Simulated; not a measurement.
# Sb2Pd: which magnetic order is lowest

A self-consistent run ends on one state, which hangs on the start. Several orders of Sb2Pd are therefore started and their energies compared.

Calculated with an electronic-structure code; PBE; plane-wave spin-polarised DFT, collinear, default PAW files, self-consistent single point.

**1. The structure**

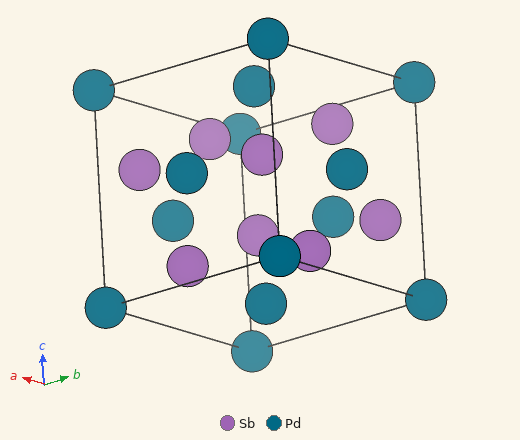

Start, viewed from a free direction; antimony purple, palladium blue. Some periodic images of atoms are drawn too.

Structure file:

```cif
data_structure
_symmetry_space_group_name_H-M 'Pa-3'
_symmetry_Int_Tables_number 205
_cell_length_a 6.4584
_cell_length_b 6.4584
_cell_length_c 6.4584
_cell_angle_alpha 90.000
_cell_angle_beta 90.000
_cell_angle_gamma 90.000
_cell_volume 269.39
loop_
_atom_site_label
_atom_site_type_symbol
_atom_site_symmetry_multiplicity
_atom_site_Wyckoff_symbol
_atom_site_fract_x
_atom_site_fract_y
_atom_site_fract_z
_atom_site_occupancy
Sb1 Sb 8 c 0.37100 0.37100 0.37100 1
Pd1 Pd 4 a 0.00000 0.00000 0.00000 1
```

**2. Run 1 (ferro ++++)**

A self-consistent run from these starting moments shows which magnetic state they lead to.

All moments start parallel, the simplest order.

File input.yaml:

```yaml
crystal:
  lattice:
    - [6.4584, 0.0, 0.0]
    - [0.0, 6.4584, 0.0]
    - [0.0, 0.0, 6.4584]
  atoms:
    - { symbol: Sb, position: [0.371, 0.371, 0.371] }
    - { symbol: Sb, position: [0.129, 0.629, 0.871] }
    - { symbol: Sb, position: [0.871, 0.129, 0.629] }
    - { symbol: Sb, position: [0.629, 0.871, 0.129] }
    - { symbol: Sb, position: [0.629, 0.629, 0.629] }
    - { symbol: Sb, position: [0.871, 0.371, 0.129] }
    - { symbol: Sb, position: [0.129, 0.871, 0.371] }
    - { symbol: Sb, position: [0.371, 0.129, 0.871] }
    - { symbol: Pd, position: [0.0, 0.0, 0.0], spin: 0.6 }
    - { symbol: Pd, position: [0.5, 0.0, 0.5], spin: 0.6 }
    - { symbol: Pd, position: [0.5, 0.5, 0.0], spin: 0.6 }
    - { symbol: Pd, position: [0.0, 0.5, 0.5], spin: 0.6 }
magnetization:
  spin_polarized: true
kpoints:
  mp_grid: { grid: [6, 6, 6] }
hamiltonian:
  xc: pbe
scf:
  occupations: { method: fermi_dirac, width: 0.1 }
  lower_state_search: "off"
checkpoint:
  write: ground.run
  compress: false
  write_wavefunctions: false
  write_every: 100000
output:
  write_density: true
  write_potential: true
  elf: true
  volumetric_format: npy
```

Started as:

```
> dft run input.yaml --threads 4 --pin off --max-ram 15360MiB --backend cpu --events-out ev --progress --plain --runs-dir out
```

Numbers of over 12 decimals in the logs are rounded to 6 here.

Output:

```text
Engine: dft, aarch64-unknown-linux-gnu
Pseudopotentials: kind: paw
Pseudopotential: Sb, paw, valence charge 15, recommended cutoff 420 eV (normal), Sb.paw
Pseudopotential: Pd, paw, valence charge 18, recommended cutoff 420 eV (normal), Pd.paw
Functional definition: PBE
  parameter kappa = 0.804
  parameter beta = 0.066725
  exchange = pbe_x(kappa = kappa, mu = beta*pi^2/3)
  correlation = pbe_c(beta = beta)
Crystal: 12 atoms, lattice volume = 269.386 Å³
Basis set: ecut = 420 eV, 5257 PW (Γ)
Bands: 117, of which v1, the nominal top of the filled ones, is band 96 counted from 1 (95 counted from 0)
Symmetry: 24 space group operations
Space group: Pa-3 (ITA 205), of the structure as read, at distance tolerance 6.5e-5 Å
Magnetic group: BNS 205.33 (UNI 1535), of the structure as read, at distance tolerance 6.5e-5 Å
k-points: 24 of 216
Non-local potential: Sb, projectors of the file, l = 0: 2, l = 1: 2, l = 2: 2, l = 3: 2
Non-local potential: Pd, projectors of the file, l = 0: 2, l = 1: 2, l = 2: 2, l = 3: 1
PAW form: soft (Blöchl's): semilocal exchange-correlation on the pseudo side does not see the compensation charge
PAW one-centre angular grid: Sb, 590 points (default); XC on 64 Gauss nodes
PAW one-centre angular grid: Pd, 590 points (default); XC on 64 Gauss nodes
Initial density: superposition of atomic densities (chi_scale 0.1, normalization cell)
Starting moments: Σ|m| = 2.4 μB on 4 of 12 sites
Initial wavefunctions: pseudopotential atomic-orbital guess
Functional: x = pbe(κ = 0.804, μ = 0.219515), c = pbe(β = 0.066725)
SCF iter   1: F=—  HF=-79783.045731 eV  |F-HF|=—  |Δ(HF+E_count)|=         —  Δρ=9.04e-2 (↑9.04e-2 ↓6.06e-2)  dr2=8.77e1  dr2_m=6.89e-1  M=0.032 μB ∫|m|=0.808 μB  β_m=0.30  ethr=3.10e-3  ⟨swp⟩=6.5  Hψ=21316  notcnv=0  defer=103
preconditioner: auto → Kerker (q_TF=auto, 2.579 Å⁻¹)  [metal: Δε(μ)=0.142 eV  Ē_g=8.099 eV  σ=0.100 eV  W_gap=0.34  n_scr=80 (ndim 8)  ℏωp=20.2 eV  f_vac=0.000  D(μ)=0.64/eV (n_scr^D=0)]
spin=Collinear: Kerker preconditioning applied to the charge; magnetization (m = ρ↑ − ρ↓) channel mixes plain (no charge-response kernel on spin).
SCF iter   2: F=—  HF=-79771.658785 eV  |F-HF|=—  |Δ(HF+E_count)|=    1.14e1  Δρ=2.83e-2 (↑2.83e-2 ↓1.62e-2)  dr2=4.41e0  dr2_m=3.87e-1  M=0.120 μB ∫|m|=0.497 μB  β_m=0.30  ethr=3.10e-3  ⟨swp⟩=3.3  Hψ=14384  notcnv=0  defer=388
SCF iter   3: F=—  HF=-79771.124630 eV  |F-HF|=—  |Δ(HF+E_count)|=   5.34e-1  Δρ=1.48e-2 (↑1.37e-2 ↓1.48e-2)  dr2=5.52e-1  dr2_m=2.30e-1  M=0.080 μB ∫|m|=0.348 μB  β_m=0.30  ethr=2.30e-3  ⟨swp⟩=2.0  Hψ=7129  notcnv=0  defer=402
SCF iter   4: F=—  HF=-79771.151377 eV  |F-HF|=—  |Δ(HF+E_count)|=   2.67e-2  Δρ=9.46e-3 (↑5.67e-3 ↓9.46e-3)  dr2=1.03e-1  dr2_m=1.31e-1  M=0.054 μB ∫|m|=0.257 μB  β_m=0.30  ethr=2.88e-4  ⟨swp⟩=2.0  Hψ=10236  notcnv=0  defer=402
SCF iter   5: F=—  HF=-79771.150751 eV  |F-HF|=—  |Δ(HF+E_count)|=   6.26e-4  Δρ=5.92e-3 (↑5.28e-3 ↓5.92e-3)  dr2=1.74e-2  dr2_m=7.32e-2  M=0.037 μB ∫|m|=0.206 μB  β_m=0.30  ethr=5.37e-5  ⟨swp⟩=1.5  Hψ=6088  notcnv=0  defer=402
SCF iter   6: F=—  HF=-79771.158005 eV  |F-HF|=—  |Δ(HF+E_count)|=   7.25e-3  Δρ=5.03e-3 (↑5.03e-3 ↓3.20e-3)  dr2=1.35e-2  dr2_m=4.10e-2  M=0.025 μB ∫|m|=0.164 μB  β_m=0.30  ethr=9.08e-6  ⟨swp⟩=2.5  Hψ=10458  notcnv=0  defer=402
Mixer restart at iter 6: flushing history
spin-set hold released at iteration 6 (site moments contracting): the magnetisation degrees of freedom join the quasi-Newton model from the next iteration; the mixer history was flushed
SCF iter   7: F=—  HF=-79771.161148 eV  |F-HF|=—  |Δ(HF+E_count)|=   3.14e-3  Δρ=3.42e-3 (↑3.42e-3 ↓2.76e-3)  dr2=2.11e-3  dr2_m=2.33e-2  M=0.017 μB ∫|m|=0.129 μB  β_m=0.65  ethr=7.04e-6  ⟨swp⟩=1.5  Hψ=5884  notcnv=0  defer=402
SCF iter   8: F=—  HF=-79771.167590 eV  |F-HF|=—  |Δ(HF+E_count)|=   6.44e-3  Δρ=1.01e-3 (↑1.01e-3 ↓1.33e-4)  dr2=2.73e-3  dr2_m=7.21e-4  M=-0.001 μB ∫|m|=0.034 μB  β_m=0.62  ethr=1.10e-6  ⟨swp⟩=2.5  Hψ=9915  notcnv=0  defer=402
SCF iter   9: F=—  HF=-79771.167382 eV  |F-HF|=—  |Δ(HF+E_count)|=   2.09e-4  Δρ=1.12e-4 (↑5.28e-5 ↓1.12e-4)  dr2=3.27e-5  dr2_m=1.30e-5  M=-0.003 μB ∫|m|=0.010 μB  β_m=0.76  ethr=1.10e-6  ⟨swp⟩=2.0  Hψ=7891  notcnv=0  defer=402
SCF iter  10: F=—  HF=-79771.167288 eV  |F-HF|=—  |Δ(HF+E_count)|=   9.35e-5  Δρ=2.23e-5 (↑2.23e-5 ↓2.22e-5)  dr2=1.82e-6  dr2_m=9.32e-7  M=-0.001 μB ∫|m|=0.003 μB  β_m=0.88  ethr=1.70e-8  ⟨swp⟩=2.0  Hψ=7141  notcnv=0  defer=402
SCF iter  11: F=—  HF=-79771.167291 eV  |F-HF|=—  |Δ(HF+E_count)|=   2.35e-6  Δρ=6.30e-6 (↑6.30e-6 ↓4.22e-6)  dr2=3.51e-7  dr2_m=1.21e-8  M=-0.000 μB ∫|m|=0.000 μB  β_m=0.94  ethr=9.50e-10  ⟨swp⟩=2.2  Hψ=8352  notcnv=0  defer=402
iter 12 did not close the SCF: its close was put off for a magnetic moment that had not settled (scf_convergence_deferred on its scf_iter line)
SCF iter  12: F=-79771.167291 eV  HF=-79771.167291 eV  |F-HF|=3.06e-9  |Δ(HF+E_count)|=   8.83e-8  Δρ=1.96e-6 (↑1.96e-6 ↓1.07e-6)  dr2=2.11e-8  dr2_m=2.95e-9  M=0.000 μB ∫|m|=0.000 μB  β_m=0.97  ethr=5.21e-11  ⟨swp⟩=11.0  Hψ=20825  notcnv=0
SCF iter  13: F=-79771.167291 eV  HF=-79771.167291 eV  |F-HF|=5.82e-11  |Δ(HF+E_count)|=   5.09e-9  Δρ=2.63e-7 (↑2.05e-7 ↓2.63e-7)  dr2=3.60e-10  dr2_m=8.07e-11  M=0.000 μB ∫|m|=0.000 μB  ethr=1.10e-11  ⟨swp⟩=1.0  Hψ=13060  notcnv=0
WARN: the starting moments were not kept: the SCF closed with an absolute magnetisation of 3.6e-5 μB, where they sum to 2.4 μB in size (4 sites). That is at most 0.1 of that sum. Measured as dr2_m measures the in/out step, that magnetisation stands 3.0e-11 eV from none, at or under the dr2_threshold of 1.0e-7 eV: it is no larger than a step whose dr2_m would equal this threshold. The system may hold no moment; this S [...]
SCF 1 converged in 13 iterations: F = -79771.167291 eV  dr2 = 3.60e-10
  greatest PAW one-centre occupation: 0.999 electrons in one spin orbital (limit 2), on the Pd atom at site 10 (counted from 0), in its partial waves of l = 0
SCF converged after 13 iterations
Magnetization: 0.0000 μB (96.0000 up, 96.0000 down)
Absolute magnetization: 0.0000 μB (∫|ρ↑−ρ↓|, with the PAW one-centre terms)
Spin contamination: 0.0000 ħ² per cell (⟨S²⟩ above its minimum at these occupations)
Per-site moments (μB) at R_I (Å): [(5.571075108376405e-7, 1.101410), (5.571075108340607e-7, 1.101410), (5.571075110321351e-7, 1.101410), (5.57107510799297e-7, 1.101410), (5.571075105855998e-7, 1.101410), (5.571075107994016e-7, 1.101410), (5.571075108677713e-7, 1.101410), (5.571075111233046e-7, 1.101410), (-1.6329794702341262e-6, 1.101410), (-1.6329794705886827e-6, 1.101410), (-1.6329794709095445e-6, 1.101410), (-1.6329794711590538e-6, 1.101410)]
Free energy (F): -79771.167291 eV
Harris-Foulkes:  -79771.167291 eV  (|F-HF|=5.82e-11)
Internal energy: -79771.043115 eV  (E = F + TS)
E sigma→0 (E₀):  -79771.105203 eV
Entropy (-TS):   -0.124175 eV (-10.348 meV/atom)
Fermi energy:    13.648856 eV
--- Per-component energies (eV) ---
  E_band       = -1973.919561
  E_kinetic    = 3722.320348
  E_local      = -21059.876559  (includes V_loc(G=0)·N_el)
  E_nonlocal   = 3767.432043
  E_hartree    = 9254.565212
  E_xc         = -1790.016749
  E_vxc        = -1627.633627  (∫ρ·V_xc dr)
  E_paw        = -51610.404752  (= ΣΔE_a)
  E_vpaw       = -5285.291845  (= ΣTr[D̂ρ^β])
  E_aug_tail   = 0.000843  (compensation charges beyond the density's cutoff)
  E_ewald      = -22055.063503
  E_smearing   = -0.124175  (= −TS)
  E_closure    = -0.000000  (closes the sum)
  Σ components = -79771.167291   (vs F -79771.167291, Δ=0.00e0)
--- Band table (eV; the first three rows and the last of 48) ---
  k-point 0 ↑: bands = [... 92 lower, 12.5404, 13.0674, 13.0674, 13.0674, 13.4488, 13.4488, 13.4488, 14.4246, ... 17 higher]
  k-point 1 ↑: bands = [... 92 lower, 12.0532, 12.8766, 13.1734, 13.2476, 13.2835, 13.5464, 13.9446, 14.4613, ... 17 higher]
  k-point 2 ↑: bands = [... 92 lower, 12.5784, 12.6827, 12.9012, 13.6242, 13.7005, 13.8448, 13.9338, 14.8362, ... 17 higher]
  k-point 23 ↓: bands = [... 92 lower, 13.2009, 13.2009, 13.2009, 13.2009, 13.3046, 13.3046, 13.3046, 13.3046, ... 17 higher]
```

The job ended after 41 s (4 threads of Arm Neoverse V1, shared host; peak memory 1.5 GiB; 2.6 min of CPU time).

The site moment vanishes on all atoms.

The run ends non-magnetic by the rule used here (no moment over 0.15 μB; the largest is 0.000).

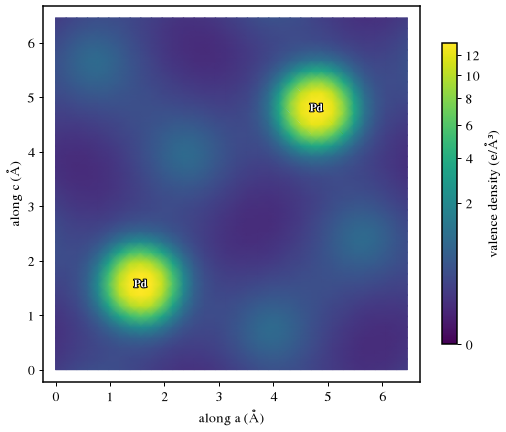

Valence density in the ac plane at fractional y = 0.000, with atoms of Pd within 0.2 Å of it. It is the smooth field of the valence electrons, not physical close to the nuclei. The map starts off the cell's origin, so that atoms lie inside it. The colour scale is stretched toward low values.

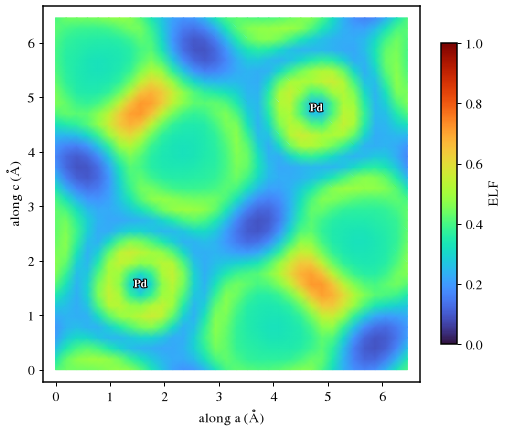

ELF in the ac plane at fractional y = 0.000, with atoms of Pd within 0.2 Å of it. It is the smooth field of the valence electrons, not physical close to the nuclei. The map starts off the cell's origin, so that atoms lie inside it.

**3. Order 2, typed as antiferro ++−−**

Now an order with opposed moments, at the same cutoff and smearing.

input.yaml: that of step 2 with these lines changed.

```diff
@@ -16,4 +16,4 @@
     - { symbol: Pd, position: [0.5, 0.0, 0.5], spin: 0.6 }
-    - { symbol: Pd, position: [0.5, 0.5, 0.0], spin: 0.6 }
-    - { symbol: Pd, position: [0.0, 0.5, 0.5], spin: 0.6 }
+    - { symbol: Pd, position: [0.5, 0.5, 0.0], spin: -0.6 }
+    - { symbol: Pd, position: [0.0, 0.5, 0.5], spin: -0.6 }
 magnetization:
@@ -32,6 +32 @@
   write_every: 100000
-output:
-  write_density: true
-  write_potential: true
-  elf: true
-  volumetric_format: npy
```

Output:

```text
[...]
Crystal: 12 atoms, lattice volume = 269.386 Å³
Basis set: ecut = 420 eV, 5257 PW (Γ)
Bands: 117, of which v1, the nominal top of the filled ones, is band 96 counted from 1 (95 counted from 0)
Symmetry: 4 space group operations
[...]
k-points: 80 of 216
[...]
Starting moments: Σ|m| = 2.4 μB on 4 of 12 sites
Starting magnetic order: altermagnet, d-wave, planar spin-momentum locking; spin-degenerate planes through Γ normal to [0 1 0], [1 0 0] of the run's lattice
[...]
SCF iter   1: F=—  HF=-79783.064887 eV  |F-HF|=—  |Δ(HF+E_count)|=         —  Δρ=7.67e-2 (↑7.67e-2 ↓7.67e-2)  dr2=8.78e1  dr2_m=5.77e-1  M=0.000 μB ∫|m|=0.794 μB  β_m=0.30  ethr=3.10e-3  ⟨swp⟩=6.6  Hψ=71385  notcnv=0  defer=372
[...]
SCF iter  13: F=-79771.167291 eV  HF=-79771.167291 eV  |F-HF|=1.30e-9  |Δ(HF+E_count)|=   5.05e-9  Δρ=5.34e-7 (↑5.34e-7 ↓3.80e-7)  dr2=1.93e-9  dr2_m=1.63e-10  M=-0.000 μB ∫|m|=0.000 μB  ethr=6.95e-12  ⟨swp⟩=1.0  Hψ=57904  notcnv=0
[...]
SCF 1 converged in 13 iterations: F = -79771.167291 eV  dr2 = 1.93e-9
[...]
SCF converged after 13 iterations
Magnetization: -0.0000 μB (96.0000 up, 96.0000 down)
Absolute magnetization: 0.0000 μB (∫|ρ↑−ρ↓|, with the PAW one-centre terms)
[...]
Per-site moments (μB) at R_I (Å): [(-3.235802281111632e-7, 1.101410), (-3.2358022815616945e-7, 1.101410), (3.2193481662985717e-7, 1.101410), (3.219348165536493e-7, 1.101410), (-3.235802282852755e-7, 1.101410), (-3.235802281816345e-7, 1.101410), (3.2193481628090177e-7, 1.101410), (3.2193481671387426e-7, 1.101410), (-2.2803555339684193e-6, 1.101410), (-2.280355534149187e-6, 1.101410), (2.284647237047258e-6, 1.101410), (2.2846472368531015e-6, 1.101410)]
Free energy (F): -79771.167291 eV
[...]
Internal energy: -79771.043115 eV  (E = F + TS)
E sigma→0 (E₀):  -79771.105203 eV
Entropy (-TS):   -0.124176 eV (-10.348 meV/atom)
Fermi energy:    13.648853 eV
[...]
```

The job ended after 1.7 min (4 threads; peak memory 3.1 GiB; 6.8 min of CPU time).

The site moment vanishes on all atoms.

The run ends non-magnetic by the rule used here (no moment over 0.15 μB; the largest is 0.000).

**4. Summary of results**

| Item | Value |
| --- | --- |
| lowest state found | non-magnetic |
| starts that kept a moment | 0 of 2 |

**Reading.** None of the 2 starts keeps a moment, so these runs find no magnetism at this level; orders in larger cells may still exist. The runs' energies spread over under 0.001 meV an atom.

To bear in mind: Only free energies at a smearing of 0.1 eV are compared; with states at the Fermi level the differences shift at zero width. Only 1 distinct collinear end states were compared; further patterns, canted and longer-period orders are not in the ranking. The cell is a database entry; whether it is the phase that this substance takes at low temperature was not checked, so the results belong to this structure alone. The program's own search for lower states was off in the run that this rests on.

[Logs and program files are shortened in this print: banners, set-up blocks, solver, clock and traceback lines can be left out without a mark of their own.]

[Logs are printed without paths, hosts, clocks, repeated set-up lines and the standing remarks that a program may print on its own settings, such as how far it seeks lower states.]

[Hosts, paths, dates, database ids (printed as entryN), source tags and the programs' standing remarks are cut or masked in the printed files.]

[Where a cell is said to come from a database of computed structures, the database is the Materials Project.]
